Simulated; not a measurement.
# How AlP (F-43m) expands on warming

How much does AlP expand with temperature?

Experimental results on record:
- heat capacity C_P per formula unit 42 J/mol/K and bulk modulus 86 GPa near room temperature (given in “High-Throughput Prediction of Finite-Temperature Properties using the Quasi-Harmonic Approximation”, 2016, arXiv:1603.06924)

Program: an electronic-structure code. Level of theory: DFT RPBE, scalar-relativistic, plane waves, PAW. Results are calculated unless marked as measured.

The database entry behind the starting cell differs from later determinations by our own check (0.1 to 0.3 % short, probably kX units), so it need not match the best structure at ambient conditions.

### 1. The starting structure

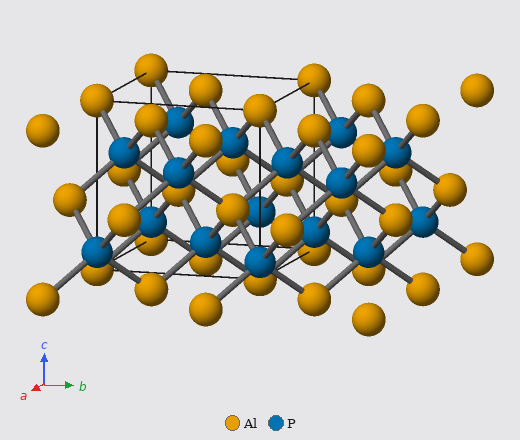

Start, viewed slightly off an axis; aluminium orange, phosphorus blue. 2×2×1 cells are drawn. This picture shows the conventional cell, with its axes. Bonds to atoms that aren't drawn are left out. Some periodic images of atoms are drawn too.

### 2. A first coarse run

A cheap single point shows whether the cell is a metal or an insulator and how far it is from rest; that sets the k-mesh and the occupations of what follows.

input.yaml reads:

```yaml
crystal:
  lattice:
    - [0.0, 2.7255, 2.7255]
    - [2.7255, 0.0, 2.7255]
    - [2.7255, 2.7255, 0.0]
  atoms:
    - { symbol: Al, position: [0.0, 0.0, 0.0] }
    - { symbol: P, position: [0.25, 0.25, 0.25] }
kpoints:
  mp_grid: { grid: [6, 6, 6] }
hamiltonian:
  xc: rpbe
scf:
  occupations: { method: gaussian, width: 0.1 }
output:
  forces: true
  stress: true
  eigenvalues: true
```

Launch:

```console
$ dft run input.yaml --threads 2 --pin off --max-ram 5120MiB --backend cpu --events-out ev --progress --plain --runs-dir out
```

Numbers of over 12 decimals in the logs are rounded to 6 here.

What it wrote:

```text
Engine: dft, aarch64-unknown-linux-gnu
Pseudopotentials: kind: paw
Pseudopotential: Al, paw, valence charge 3, recommended cutoff 420 eV (normal), Al.paw
Pseudopotential: P, paw, valence charge 5, recommended cutoff 420 eV (normal), P.paw
Functional definition: RPBE
  parameter kappa = 0.804
  parameter beta = 0.066725
  exchange = rpbe_x(kappa = kappa, mu = beta*pi^2/3)
  correlation = pbe_c(beta = beta)
Crystal: 2 atoms, lattice volume = 40.492 Å³
Basis set: ecut = 420 eV, 749 PW (Γ), exchange–correlation on 54×54×54 points (8 copies of the dense FFT grid, shifted against one another)
Bands: 8, of which v1, the nominal top of the filled ones, is band 4 counted from 1 (3 counted from 0)
Symmetry: 24 space group operations
Space group: F-43m (ITA 216), of the structure as read, at distance tolerance 3.4e-5 Å
k-points: 16 of 216 (time reversal used)
Non-local potential: Al, projectors of the file, l = 0: 2, l = 1: 2, l = 2: 1
Non-local potential: P, projectors of the file, l = 0: 2, l = 1: 2, l = 2: 2
PAW form: soft (Blöchl's): semilocal exchange-correlation on the pseudo side does not see the compensation charge
PAW frozen core: Al, regenerated for the run's functional, and the local potential with it (the file was generated under x = pbe(κ = 0.804, μ = 0.219515), c = pbe(β = 0.066725))
PAW frozen core: P, regenerated for the run's functional, and the local potential with it (the file was generated under x = pbe(κ = 0.804, μ = 0.219515), c = pbe(β = 0.066725))
PAW one-centre angular grid: Al, 110 points (default); XC on 64 Gauss nodes
PAW one-centre angular grid: P, 110 points (default); XC on 64 Gauss nodes
Initial density: superposition of atomic densities (neutral atoms: chi_scale 0, normalization atom), corrected by the library's trained network
Initial wavefunctions: pseudopotential atomic-orbital guess
Functional: x = rpbe, c = pbe(β = 0.066725)
SCF iter   1: F=—  HF=-1300.616413 eV  |F-HF|=—  |Δ(HF+E_count)|=         —  Δρ=1.70e-3  dr2=8.60e-4  ethr=1.77e-3  ⟨swp⟩=5.9  Hψ=1143  notcnv=0
preconditioner: auto → none  [insulator: Δε(μ)=1.636 eV  Ē_g=10.046 eV  σ=0.100 eV  W_gap=1.00  n_scr=8 (ndim 8)  ℏωp=16.5 eV  f_vac=0.000  D(μ)=0.00/eV (n_scr^D=0)  ε∞_Penn≈3.7]
SCF iter   2: F=—  HF=-1300.616418 eV  |F-HF|=—  |Δ(HF+E_count)|=   5.47e-6  Δρ=7.53e-4  dr2=1.31e-4  ethr=1.08e-5  ⟨swp⟩=2.1  Hψ=315  notcnv=0
SCF iter   3: F=—  HF=-1300.616455 eV  |F-HF|=—  |Δ(HF+E_count)|=   3.72e-5  Δρ=1.14e-4  dr2=4.57e-6  ethr=1.64e-6  ⟨swp⟩=2.6  Hψ=199  notcnv=0
SCF iter   4: F=—  HF=-1300.616459 eV  |F-HF|=—  |Δ(HF+E_count)|=   3.33e-6  Δρ=4.35e-5  dr2=1.16e-6  ethr=5.71e-8  ⟨swp⟩=2.0  Hψ=192  notcnv=0
iter 5 did not close the SCF: its close was put off for the readings that it lacked (scf_convergence_deferred on its scf_iter line)
SCF iter   5: F=-1300.616459 eV  HF=-1300.616458 eV  |F-HF|=5.99e-8  |Δ(HF+E_count)|=   2.54e-7  Δρ=8.58e-6  dr2=2.86e-8  ethr=1.45e-8  ⟨swp⟩=2.7  Hψ=190  notcnv=0
SCF iter   6: F=-1300.616459 eV  HF=-1300.616459 eV  |F-HF|=1.53e-10  |Δ(HF+E_count)|=   7.43e-8  Δρ=1.57e-6  dr2=8.58e-10  ethr=3.57e-10  ⟨swp⟩=4.1  Hψ=814  notcnv=0
SCF 1 converged in 6 iterations: F = -1300.616459 eV  dr2 = 8.58e-10
  greatest PAW one-centre occupation: 0.780 electrons in one spin orbital (limit 2), on the P atom at site 1 (counted from 0), in its partial waves of l = 0
SCF converged after 6 iterations
Free energy (F): -1300.616459 eV
Harris-Foulkes:  -1300.616459 eV  (|F-HF|=1.53e-10)
Internal energy: -1300.616459 eV  (E = F + TS)
E sigma→0 (E₀):  -1300.616459 eV
Fermi energy:    6.002786 eV
--- Per-component energies (eV) ---
  E_band       = 5.946660
  E_kinetic    = 94.206439
  E_local      = -81.108814  (includes V_loc(G=0)·N_el)
  E_nonlocal   = 43.715967
  E_hartree    = 25.021588
  E_xc         = -101.948217
  E_vxc        = -90.155465  (∫ρ·V_xc dr)
  E_paw        = -1042.781697  (= ΣΔE_a)
  E_vpaw       = -10.754532  (= ΣTr[D̂ρ^β])
  E_aug_tail   = 0.000002  (compensation charges beyond the density's cutoff)
  E_ewald      = -237.673915
  E_core_change = -0.047811  (= ΣΔE_core)
  E_smearing   = -0.000000  (= −TS)
  E_closure    = -0.000000  (closes the sum)
  Σ components = -1300.616459   (vs F -1300.616459, Δ=0.00e0)
--- Forces (eV/Å), atoms counted from 1 ---
  atom   1  Al     0.00000000    -0.00000000    -0.00000000
  atom   2  P     -0.00000000     0.00000000    -0.00000000
  max |Σ_I F_I| component: 2.31e-17 eV/Å
--- Stress (GPa, compression-positive) ---
        4.474313      -0.000000      -0.000000
        0.000000       4.474313       0.000000
       -0.000000       0.000000       4.474313
  P = ⅓ Tr σ = 4.4743 GPa (44.743 kbar)
--- Band table (eV; the first three rows and the last of 16) ---
  k-point 0: bands = ["-6.3301", "5.1777", "5.1777", "5.1777", "8.6658", "9.7846", "9.7846", "9.7846"]
  k-point 1: bands = ["-6.0262", "3.3270", "4.9358", "4.9358", "8.9260", "10.2185", "10.2185", "10.9568"]
  k-point 2: bands = ["-5.2349", "0.8608", "4.5645", "4.5645", "8.3512", "10.2624", "10.2624", "13.2519"]
  k-point 15: bands = ["-3.9446", "0.1590", "2.2768", "2.5203", "8.5581", "9.5663", "12.9080", "13.2549"]
```

Wall time 0.61 s (2 threads of Arm Neoverse V1, shared host); peak memory 0.26 GiB.

In the SCF lines HF is the Harris–Foulkes energy and dr2 the Hartree energy of the density residual, in eV; the loop may stop once dr2 is under the threshold and the program's other checks hold. Hψ counts applications of the Hamiltonian.

Numbers from this step:

| Item | Value |
| --- | --- |
| pressure | 4.474 GPa |
| gap on the k-mesh | 1.650 eV |
| volume per atom | 20.25 Å³ |

The start is under 4.5 GPa at this level and looks like an insulator or semiconductor on this mesh.

### 3. Relaxation

The vibrations must be taken about the equilibrium of this functional, not about the starting cell, so the structure is relaxed.

input.yaml, the sections that differ from step 2:

```yaml
kpoints:
  mp_grid: { grid: [8, 8, 8] }
scf:
  occupations: { method: gaussian, width: 0.02 }
output:
  forces: true
  stress: true
  eigenvalues: true
  write_density: true
  write_potential: true
  elf: true
  volumetric_format: npy
relax:
  adjacent_minimum: "off"
  f_tol: 0.005
  max_steps: 80
  cell: { stress_tol: 0.05 }
# crystal, hamiltonian: as in step 2
```

What it wrote:

```text
[...]
Crystal: 2 atoms, lattice volume = 40.492 Å³
Basis set: ecut = 420 eV, 749 PW (Γ), exchange–correlation on 54×54×54 points (8 copies of the dense FFT grid, shifted against one another)
Bands: 8, of which v1, the nominal top of the filled ones, is band 4 counted from 1 (3 counted from 0)
Symmetry: 24 space group operations
[...]
k-points: 29 of 512 (time reversal used)
[...]
SCF iter   1: F=—  HF=-1300.623697 eV  |F-HF|=—  |Δ(HF+E_count)|=         —  Δρ=1.72e-3  dr2=9.55e-4  ethr=1.77e-3  ⟨swp⟩=6.5  Hψ=2249  notcnv=0
[...]
SCF iter   6: F=-1300.623598 eV  HF=-1300.623598 eV  |F-HF|=1.13e-9  |Δ(HF+E_count)|=   2.67e-8  Δρ=1.72e-6  dr2=1.53e-9  ethr=2.02e-10  ⟨swp⟩=7.0  Hψ=1721  notcnv=0
SCF 1 converged in 6 iterations: F = -1300.623598 eV  dr2 = 1.53e-9
[...]
relax step   1: F+E_penalty+E_count = -1300.62359789 eV  Δ(F+E_penalty+E_count) = +0.000e0 eV  max|allowed force component| = 1.943e-16 eV/Å  Δτ_max = 0.0000 Å  P = +4.436 GPa  Ω = 40.492 Å³  (6 SCF iters, dr2 threshold 1.00e-7 eV, accepted)
Crystal: 2 atoms, lattice volume = 42.010 Å³
Basis set: ecut = 420 eV, 869 PW (Γ), exchange–correlation on 54×54×54 points (8 copies of the dense FFT grid, shifted against one another)
[...]
iter 1 solved again at ethr=2.88e-5 eV; its pass at ethr=3.10e-3 eV (dr2=2.30e-3 eV) is discarded
[...]
SCF iter   5: F=-1300.649072 eV  HF=-1300.649072 eV  |F-HF|=2.53e-8  |Δ(HF+E_count)|=   1.82e-6  Δρ=4.50e-6  dr2=7.38e-9  ethr=2.50e-9  ⟨swp⟩=12.1  Hψ=1948  notcnv=0
SCF 2 converged in 5 iterations: F = -1300.649072 eV  dr2 = 7.38e-9
[...]
relax step   2: F+E_penalty+E_count = -1300.64907158 eV  Δ(F+E_penalty+E_count) = -2.547e-2 eV  max|allowed force component| = 8.327e-17 eV/Å  Δτ_max = 0.0000 Å  P = +1.104 GPa  Ω = 42.010 Å³  energy of the carried Pulay correction = -2.847e-4 eV  (5 SCF iters, dr2 threshold 2.00e-7 eV, accepted)
Crystal: 2 atoms, lattice volume = 42.538 Å³
[...]
SCF iter   4: F=-1300.650909 eV  HF=-1300.650908 eV  |F-HF|=1.61e-7  |Δ(HF+E_count)|=   1.53e-6  Δρ=1.51e-5  dr2=7.30e-8  ethr=2.50e-9  ⟨swp⟩=10.3  Hψ=2100  notcnv=0
SCF 3 converged in 4 iterations: F = -1300.650909 eV  dr2 = 7.30e-8
[...]
relax step   3: F+E_penalty+E_count = -1300.65090866 eV  Δ(F+E_penalty+E_count) = -1.837e-3 eV  max|allowed force component| = 6.129e-17 eV/Å  Δτ_max = 0.0000 Å  P = +0.079 GPa  Ω = 42.538 Å³  energy of the carried Pulay correction = -3.813e-4 eV  (4 SCF iters, dr2 threshold 2.00e-7 eV, accepted)
[...]
relax step   4: F+E_penalty+E_count = -1300.65091194 eV  Δ(F+E_penalty+E_count) = -3.277e-6 eV  max|allowed force component| = 6.939e-17 eV/Å  Δτ_max = 0.0000 Å  P = +0.003 GPa  Ω = 42.579 Å³  energy of the carried Pulay correction = -3.888e-4 eV  (4 SCF iters, dr2 threshold 1.58e-8 eV, accepted)
[...]
SCF iter   4: F=-1300.651417 eV  HF=-1300.651417 eV  |F-HF|=2.64e-10  |Δ(HF+E_count)|=   8.64e-8  Δρ=3.97e-7  dr2=1.33e-11  ethr=1.00e-12  ⟨swp⟩=6.3  Hψ=1442  notcnv=0
SCF 5 converged in 4 iterations: F = -1300.651417 eV  dr2 = 1.33e-11
relax step   5: F+E_penalty+E_count = -1300.65141700 eV  Δ(F+E_penalty+E_count) = -5.051e-4 eV  max|allowed force component| = 8.558e-17 eV/Å  Δτ_max = 0.0000 Å  P = +0.023 GPa  Ω = 42.579 Å³  stress off target by 2.32e-2 GPa  SCF on the basis re-selected at this cell (its energy is not comparable with the rows above)  (4 SCF iters)
basis re-selected at this cell: Δ(F+E_penalty+E_count) = -5.051e-4 eV, ΔP = +0.021 GPa vs the last step (what re-selecting the basis moved, of the pressure what is left beyond the Pulay correction that the steps carried, after the strain that the cell walked since its last selection, with what the two solves' SCF thresholds leave and, on support functions, any second-order correction that the steps lacked; it is no m [...]
SCF converged after 4 iterations
Free energy (F): -1300.651417 eV
[...]
Internal energy: -1300.651417 eV  (E = F + TS)
E sigma→0 (E₀):  -1300.651417 eV
Fermi energy:    5.576106 eV
[...]
--- Stress (GPa, compression-positive) ---
        0.023192       0.000000       0.000000
        0.000000       0.023192       0.000000
        0.000000       0.000000       0.023192
  P = ⅓ Tr σ = 0.0232 GPa (0.232 kbar)
--- Band table (eV; the first three rows and the last of 29) ---
[...]
--- Relaxed structure (4 steps of the walk, 4 accepted, 1 SCFs on fresh bases) ---
  F+E_penalty+E_count = -1300.65141700 eV   max|allowed force component| = 8.558e-17 eV/Å   (the final SCF, on the basis selected at the relaxed cell)
  cell:  # Å, volume = 42.5790 Å³
    - [0, 2.771545, 2.771545]
    - [2.771545, 0, 2.771545]
    - [2.771545, 2.771545, 0]
  atoms:
    - { symbol: Al, position: [0, 0, 0] }
    - { symbol: P, position: [0.250000, 0.250000, 0.250000] }
```

Run time: 5.1 s. Hardware: 2 threads; peak memory 0.29 GiB; 9 s of CPU time.

Step by step:

```tsv
step	energy less that of the first step (eV)	largest force component (eV/Å)	pressure (GPa)	volume (Å³)
1	0.0000	0.0000	4.44	40.49
2	-0.0255	0.0000	1.10	42.01
3	-0.0273	0.0000	0.08	42.54
4	-0.0273	0.0000	0.00	42.58
5*	-0.0278	0.0000	0.02	42.58
```

Relaxation steps marked * repeat the geometry before them on a plane-wave basis chosen anew for their cell, so energy and pressure can jump there.

The run keeps the 24 symmetry operations that it works with, so distortions that break them were not tested.

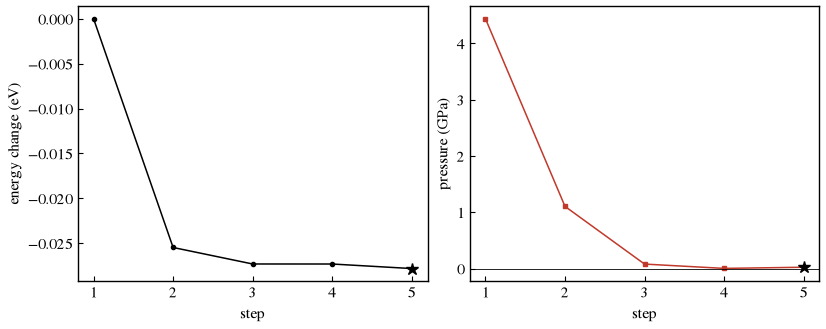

Energy and pressure along the relaxation. Stars mark steps on a basis chosen anew.

```tsv
conventional cell, symmetrised	before	after	change
a (Å)	5.451	5.543	+1.7 %
b (Å)	5.451	5.543	+1.7 %
c (Å)	5.451	5.543	+1.7 %
volume (Å³/atom)	20.25	21.29	+5.2 %
```

Final coordinates:

```xyz
2
Lattice="0.0000 2.7715 2.7715 2.7715 0.0000 2.7715 2.7715 2.7715 0.0000" Properties=species:S:1:pos:R:3 pbc="T T T"
Al    0.0000    0.0000    0.0000
P     1.3858    1.3858    1.3858
```

This step gave:

| Item | Value |
| --- | --- |
| pressure | 0.02319 GPa |
| gap on the k-mesh | 1.755 eV |
| volume per atom | 21.29 Å³ |

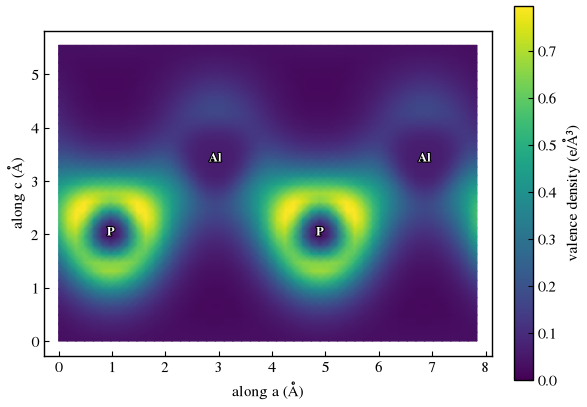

Valence density in the ac plane of a cell with a along [110], b along [-110] and c along [001] of the cube at fractional y = 0.000, with atoms of Al and P within 0.2 Å of it. It is the smooth field of the valence electrons, not physical close to the nuclei. The map starts off the cell's origin, so that atoms lie inside it.

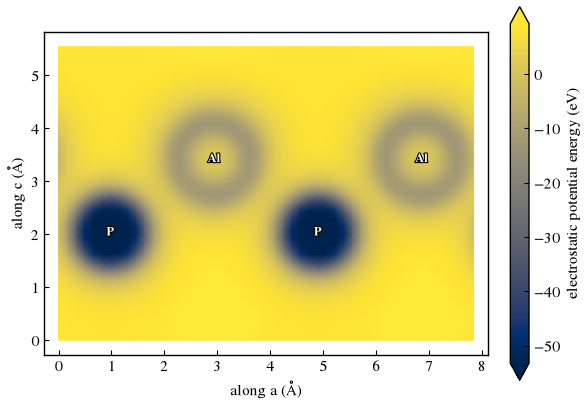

Electrostatic potential energy in the ac plane of a cell with a along [110], b along [-110] and c along [001] of the cube at fractional y = 0.000, with atoms of Al and P within 0.2 Å of it. With pseudopotentials it is smooth inside the atoms' cores, unlike the true potential. The map starts off the cell's origin, so that atoms lie inside it.

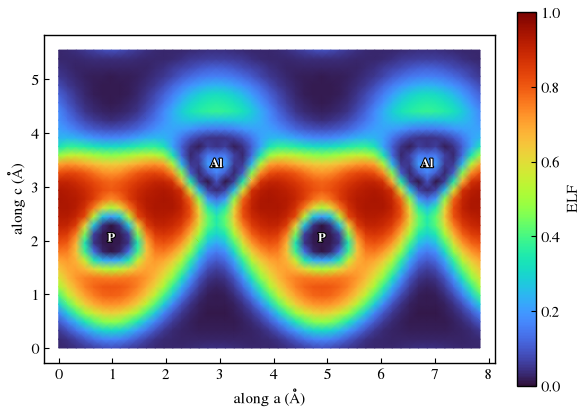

ELF in the ac plane of a cell with a along [110], b along [-110] and c along [001] of the cube at fractional y = 0.000, with atoms of Al and P within 0.2 Å of it. It is the smooth field of the valence electrons, not physical close to the nuclei. The map starts off the cell's origin, so that atoms lie inside it.

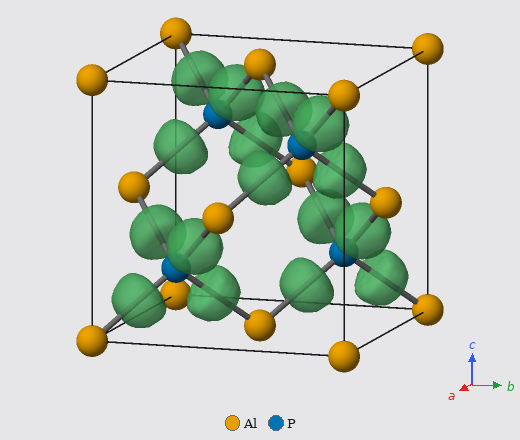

Surface of ELF = 0.85. Bonds to atoms that aren't drawn are left out.

The relaxation ends with a pressure of 0.02 GPa.

(Continued in part 2 of 3.)

[Logs are printed without paths, hosts, clocks, repeated set-up lines and the standing remarks that a program may print on its own settings, such as how far it seeks lower states.]

[Hosts, paths, dates, database ids (printed as entryN), source tags and the programs' standing remarks are cut or masked in the printed files.]

[A step with changed settings may run another functional than the one named; its input shows which.]
